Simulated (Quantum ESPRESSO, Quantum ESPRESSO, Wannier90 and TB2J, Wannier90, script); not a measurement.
**TiAu: a test of exchange couplings that could not be completed**

Aim: exchange couplings of TiAu from a Wannier model, and a test of them on the energies of other orders.

Calculated with Quantum ESPRESSO, Wannier90 and TB2J; PBE, plane waves, collinear spins.

## 1. The starting structure

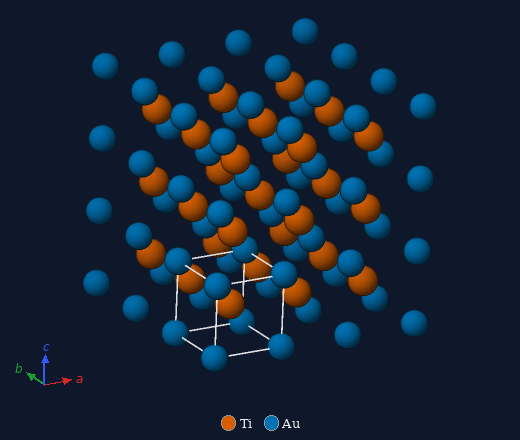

The cell as given, slightly off an axis (titanium orange, gold blue). 3×3×3 cells are drawn. Some periodic images of atoms are drawn too.

The cell is taken from the Crystallography Open Database. 

## 2. The magnetic state

Isotropic couplings come from the two spin channels of a collinear state, so this run has no spin–orbit coupling. It also sets the energy scale for the windows.

Starting order: parallel moments.

The input, scf.in:

```
&control
  calculation = 'scf', prefix = 'w', outdir = './tmp', pseudo_dir = './pseudo'
/
&system
  ibrav = 0, nat = 2, ntyp = 2
  ecutwfc = 71
  occupations = 'smearing', smearing = 'mp', degauss = 0.009996
  nbnd = 29
  nspin = 2
  starting_magnetization(1) = 0.125
/
&electrons
  conv_thr = 1e-09, mixing_beta = 0.4, mixing_mode = 'plain', electron_maxstep = 100
/
CELL_PARAMETERS angstrom
 3.25400000 0.00000000 0.00000000
 0.00000000 3.25400000 0.00000000
 0.00000000 0.00000000 3.25400000
ATOMIC_SPECIES
 Ti 1.0 Ti.upf
 Au 1.0 Au.upf
ATOMIC_POSITIONS crystal
 Ti 0.50000000 0.50000000 0.50000000
 Au 0.00000000 0.00000000 0.00000000
K_POINTS automatic
 5 5 5 0 0 0
```

Command:

```bash
OMP_NUM_THREADS=1 mpirun -n 4 pw.x -nk 4 -in scf.in > scf.out
```

The program printed:

```text
[excerpt: banner, timings and solver notes left out]
Program PWSCF v.7.5 starts
     bravais-lattice index     =            0
     lattice parameter (alat)  =       6.1492  a.u.
     unit-cell volume          =     232.5141 (a.u.)^3
     number of atoms/cell      =            2
     number of atomic types    =            2
     number of electrons       =        31.00
     number of Kohn-Sham states=           29
     kinetic-energy cutoff     =      71.0000  Ry
     charge density cutoff     =     284.0000  Ry
     scf convergence threshold =      1.0E-09
     mixing beta               =       0.4000
     number of iterations used =            8  plain     mixing
     Exchange-correlation= PBE
                           (   1   4   3   4   0   0   0)
     celldm(1)=   6.149169  celldm(2)=   0.000000  celldm(3)=   0.000000
     celldm(4)=   0.000000  celldm(5)=   0.000000  celldm(6)=   0.000000
     crystal axes: (cart. coord. in units of alat)
               a(1) = (   1.000000   0.000000   0.000000 )
               a(2) = (   0.000000   1.000000   0.000000 )
               a(3) = (   0.000000   0.000000   1.000000 )
     reciprocal axes: (cart. coord. in units 2 pi/alat)
               b(1) = (  1.000000  0.000000  0.000000 )
               b(2) = (  0.000000  1.000000  0.000000 )
               b(3) = (  0.000000  0.000000  1.000000 )
     PseudoPot. # 1 for Ti read from file:
     ./pseudo/Ti.upf
     Pseudo is Norm-conserving + core correction, Zval = 12.0
     Generated using ONCVPSP code by D. R. Hamann
     PseudoPot. # 2 for Au read from file:
     ./pseudo/Au.upf
     Pseudo is Norm-conserving + core correction, Zval = 19.0
     Generated using ONCVPSP code by D. R. Hamann
     atomic species   valence    mass     pseudopotential
     Ti               12.00     1.00000     Ti( 1.00)
     Au               19.00     1.00000     Au( 1.00)
     Starting magnetic structure
     atomic species   magnetization
     Ti              0.125
     Au              0.000
     48 Sym. Ops., with inversion, found
   Cartesian axes
     site n.     atom                  positions (alat units)
         1        Ti     tau(   1) = (   0.5000000   0.5000000   0.5000000  )
         2        Au     tau(   2) = (   0.0000000   0.0000000   0.0000000  )
     number of k points=    10  Methfessel-Paxton smearing, width (Ry)=  0.0100
[... cut ...]
          k = 0.2000 0.2000 0.2000 (  2349 PWs)   bands (ev):
   -88.8954 -40.2241 -40.2141 -40.2141 -39.7227 -15.9684 -15.9625 -15.9625
    10.6962  12.0636  12.0636  12.6313  12.6313  12.8135  17.9977  17.9977
    18.2513  18.7863  18.7863  23.7760  24.0465  24.0465  31.7214  31.7214
    33.3566  34.4153  34.4153  35.6068  36.5051
          k = 0.2000 0.2000 0.4000 (  2336 PWs)   bands (ev):
   -88.8951 -40.2373 -40.2136 -40.2128 -39.7177 -16.0315 -15.9587 -15.9568
    11.5869  12.0513  12.2272  12.3574  12.6088  13.8370  16.5798  17.6453
    18.2654  19.1291  19.3673  21.1740  24.9498  26.5028  28.7953  29.3138
    32.9316  34.2409  35.1977  36.3114  38.1415
          k = 0.2000 0.4000 0.4000 (  2358 PWs)   bands (ev):
   -88.8948 -40.2299 -40.2274 -40.2118 -39.7194 -16.0229 -16.0214 -15.9518
    11.4618  11.9797  12.1691  12.1965  13.6507  14.4386  16.8426  16.9124
    18.8954  19.7214  20.2140  21.5650  22.5967  25.9447  27.0480  29.5276
    29.8720  31.9500  37.5728  38.0362  39.3715
          k = 0.4000 0.4000 0.4000 (  2353 PWs)   bands (ev):
   -88.8945 -40.2267 -40.2261 -40.2261 -39.7159 -16.0180 -16.0180 -16.0170
    11.7054  11.8773  11.8773  13.6431  13.6431  14.6234  16.3029  16.3029
    19.8368  19.8368  20.9606  22.3287  24.0831  24.0831  26.5532  27.0484
    27.0484  29.3080  40.3694  40.3694  40.5485
     the Fermi energy is    17.2994 ev
!    total energy              =    -415.16035744 Ry
     estimated scf accuracy    <          1.1E-10 Ry
     smearing contrib. (-TS)   =      -0.00002544 Ry
     internal energy E=F+TS    =    -415.16033199 Ry
     The total energy is F=E-TS. E is the sum of the following terms:
     one-electron contribution =    -133.84404977 Ry
     hartree contribution      =      80.71055247 Ry
     xc contribution           =     -69.54534895 Ry
     ewald contribution        =    -292.48148574 Ry
     total magnetization       =     0.85 Bohr mag/cell
     absolute magnetization    =     0.85 Bohr mag/cell
     convergence has been achieved in  13 iterations
     XML data file, charge density, pseudopotentials, collected wavefunctions
     Called by init_run:
     Called by electrons:
     Called by c_bands:
     Called by *egterg:
     Called by h_psi:
                                        0.00s GPU  (     209 calls)
     General routines
     Parallel routines
=------------------------------------------------------------------------------=
   JOB DONE.
=------------------------------------------------------------------------------=
=------------------------------------------------------------------------------=
   JOB DONE.
=------------------------------------------------------------------------------=
```

It took 6.1 s on 4 MPI ranks of Arm Neoverse V2, shared host; 24 s of CPU time.

This step gave:

```yaml
fermi_energy: 17.30 eV
magnetization: 0.85 μB
absolute_magnetization: 0.85 μB
```

Spin moment in the sphere by atom:

```
atom  spin moment in the sphere (μB)
 Ti1                           0.619
 Au2                           0.060
```

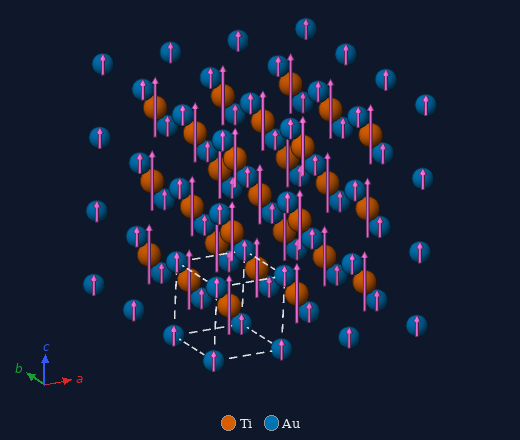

Spin moment in the sphere as arrows, the longest 0.619 μB. Up and down stand for the sign. Arrows give size and sign along the axis of quantisation, drawn up and down the page. Each arrow also spans its atom, so small moments look longer than they are. 3×3×3 cells are drawn. Some periodic images of atoms are drawn too.

The run ends ferromagnetic, in the typed pattern.

## 3. Non-self-consistent run

This interface needs every point of a uniform mesh, without symmetry, and many empty states for the outer window.

The input, nscf.in:

```
&control
  calculation = 'nscf', prefix = 'w', outdir = './tmp', pseudo_dir = './pseudo', verbosity = 'low'
/
&system
  ibrav = 0, nat = 2, ntyp = 2
  ecutwfc = 71
  occupations = 'smearing', smearing = 'mp', degauss = 0.009996
  nbnd = 46
  nspin = 2
  starting_magnetization(1) = 0.125
  nosym = .true., noinv = .true.
/
&electrons
  conv_thr = 1e-09, mixing_beta = 0.4, mixing_mode = 'plain', electron_maxstep = 100, diago_full_acc = .true.
/
CELL_PARAMETERS angstrom
 3.25400000 0.00000000 0.00000000
 0.00000000 3.25400000 0.00000000
 0.00000000 0.00000000 3.25400000
ATOMIC_SPECIES
 Ti 1.0 Ti.upf
 Au 1.0 Au.upf
ATOMIC_POSITIONS crystal
 Ti 0.50000000 0.50000000 0.50000000
 Au 0.00000000 0.00000000 0.00000000
K_POINTS crystal
64
 0.0000000000 0.0000000000 0.0000000000 0.01562500
 0.0000000000 0.0000000000 0.2500000000 0.01562500
 0.0000000000 0.0000000000 0.5000000000 0.01562500
 ... (the rest of the uniform mesh)
```

Command:

```bash
OMP_NUM_THREADS=1 mpirun -n 4 pw.x -nk 4 -in nscf.in > nscf.out
```

The program printed:

```text
[excerpt: banner, timings and solver notes left out]
[banner, memory and clock lines left out]
     bravais-lattice index     =            0
     lattice parameter (alat)  =       6.1492  a.u.
     unit-cell volume          =     232.5141 (a.u.)^3
     number of atoms/cell      =            2
     number of atomic types    =            2
     number of electrons       =        31.00
     number of Kohn-Sham states=           46
     kinetic-energy cutoff     =      71.0000  Ry
     charge density cutoff     =     284.0000  Ry
[...]
new r_m :   0.3572 (alat units)  2.1967 (a.u.) for type    2
     The potential is recalculated from file :
     ./tmp/w.save/charge-density
     Starting wfcs are   20 randomized atomic wfcs +   26 random wfcs
     Band Structure Calculation
     End of band structure calculation
     Number of k-points >= 100: set verbosity='high' to print the bands.
     the Fermi energy is    17.3683 ev
     (compare with:    17.2994 eV, computed in scf)
     XML data file, pseudopotentials, collected wavefunctions
                                        0.00s GPU  (    1121 calls)
                                        0.00s GPU  (    1121 calls)
```

The job ended after 32 s (4 MPI ranks).

## 4. The interface to Wannier90, spin up

Overlaps and projections are written for Wannier90; the same call with spin_component = 'down' serves the other channel.

The input, pw2wan.in:

```
&inputpp
  outdir = './tmp', prefix = 'w', seedname = 'w_up'
  write_mmn = .true., write_amn = .true., spin_component = 'up'
/
```

Command:

```bash
OMP_NUM_THREADS=1 mpirun -n 4 pw2wannier90.x -in pw2wan.in > pw2wannier90_up.out
```

The program printed:

```text
[excerpt: banner, timings and solver notes left out]
[banner, memory and clock lines left out]
     Reading nscf_save data
     ./tmp/w.save/
     IMPORTANT: XC functional enforced from input :
     Exchange-correlation= PBE
                           (   1   4   3   4   0   0   0)
     Any further DFT definition will be discarded
     Please, verify this is what you really want
     Reading collected, re-writing distributed wavefunctions
      Spin CASE ( up )
  Wannier mode is: standalone
  -----------------
  *** Reading nnkp
  -----------------
[...]
[... cut ...]
    0.000000    0.000000    0.000000  2  4  1    1.000000
    0.000000    0.000000    0.000000  2  5  1    1.000000
  Reading data about k-point neighbours
  All neighbours are found
  Opening pp-files
  *** Compute  A projections
  Number of local k points =      128
  AMN calculated
  ---------------
  *** Compute  M
  ---------------
  Number of local k points =      128
  MMN calculated
  *** Orbital terms are not computed
  *** SHC terms are not computed
  ----------------
  *** Write bands
  ----------------
  *** Plot info is not printed
  *** Parity info is not printed
  ------------
  *** Stop pp
  ------------
     Internal routines:
     Internal routines:
```

Wall time 8.1 s (4 MPI ranks); 32 s of CPU time.

## 5. Wannier90, spin up

The subspace is chosen for smoothness across the zone with the frozen states kept; with no localisation steps the functions are the projections of the trial orbitals on that subspace.

The input, w_up.win:

```
num_wann = 18
num_bands = 38
exclude_bands = 1-8
dis_win_max = 55.77
dis_froz_max = 20.3
dis_num_iter = 100
dis_conv_tol = 1e-7
dis_mix_ratio = 0.8
num_iter = 0
conv_tol = 1e-6
conv_window = 4
num_print_cycles = 50
guiding_centres = true
write_hr = true
write_xyz = true
begin projections
f=0.500000,0.500000,0.500000:s;p;d
f=0.000000,0.000000,0.000000:s;p;d
end projections
begin unit_cell_cart
ang
 3.25400000 0.00000000 0.00000000
 0.00000000 3.25400000 0.00000000
 0.00000000 0.00000000 3.25400000
end unit_cell_cart
begin atoms_frac
Ti 0.50000000 0.50000000 0.50000000
Au 0.00000000 0.00000000 0.00000000
end atoms_frac
mp_grid = 4 4 4
begin kpoints
 0.0000000000 0.0000000000 0.0000000000
 0.0000000000 0.0000000000 0.2500000000
 0.0000000000 0.0000000000 0.5000000000
 ... (the rest of the uniform mesh)
end kpoints
```

Command:

```bash
OMP_NUM_THREADS=1 mpirun -n 4 wannier90.x w_up > wannier90_up.out
```

The program printed:

```text
[excerpt: banners, tables of k-points and intermediate centres left out]
                                    SYSTEM
                                    ------
                              Lattice Vectors (Ang)
                    a_1     3.254000   0.000000   0.000000
                    a_2     0.000000   3.254000   0.000000
                    a_3     0.000000   0.000000   3.254000
                   Unit Cell Volume:      34.45503  (Ang^3)
                        Reciprocal-Space Vectors (Ang^-1)
                    b_1     1.930911   0.000000   0.000000
[...]
 All done: wannier90 exiting
```

Numbers from this step:

```yaml
gauge_invariant_spread: 13.78 Å²
diagonal_spread: 0 Å²
off_diagonal_spread: 9.814 Å²
total_spread: 23.59 Å²
```

Interpolated by postw90 (geninterp) along a path through the zone, the model misses the run's bands near the Fermi energy by 14 meV r.m.s. (98 meV at most).

## 6. Wannier90, spin down

w_dn.win is the same file as w_up.win; the overlaps are those of the other spin channel.

Command:

```bash
OMP_NUM_THREADS=1 mpirun -n 4 wannier90.x w_dn > wannier90_dn.out
```

The program printed:

```text
[excerpt: banners, tables of k-points and intermediate centres left out]
                                    SYSTEM
                                    ------
                              Lattice Vectors (Ang)
                    a_1     3.254000   0.000000   0.000000
                    a_2     0.000000   3.254000   0.000000
                    a_3     0.000000   0.000000   3.254000
                   Unit Cell Volume:      34.45503  (Ang^3)
                        Reciprocal-Space Vectors (Ang^-1)
                    b_1     1.930911   0.000000   0.000000
[...]
 All done: wannier90 exiting
```

Read from the output:

```yaml
gauge_invariant_spread: 13.86 Å²
diagonal_spread: 0 Å²
off_diagonal_spread: 9.923 Å²
total_spread: 23.78 Å²
```

Interpolated by postw90 (geninterp) along a path through the zone, the model misses the run's bands near the Fermi energy by 19 meV r.m.s. (120 meV at most).

(Continued in part 2 of 2.)

[Logs and program files are shortened in this print: banners, set-up blocks, solver, clock and traceback lines can be left out without a mark of their own.]

[Logs are printed without paths, hosts, clocks, repeated set-up lines and the standing remarks that a program may print on its own settings, such as how far it seeks lower states.]

[Hosts, paths, dates, database ids (printed as entryN), source tags and the programs' standing remarks are cut or masked in the printed files.]

[Where a cell is said to come from a database of computed structures, the database is the Materials Project.]

[Lattice constants of own cells that a recipe calls measured were typed without a cited source.]
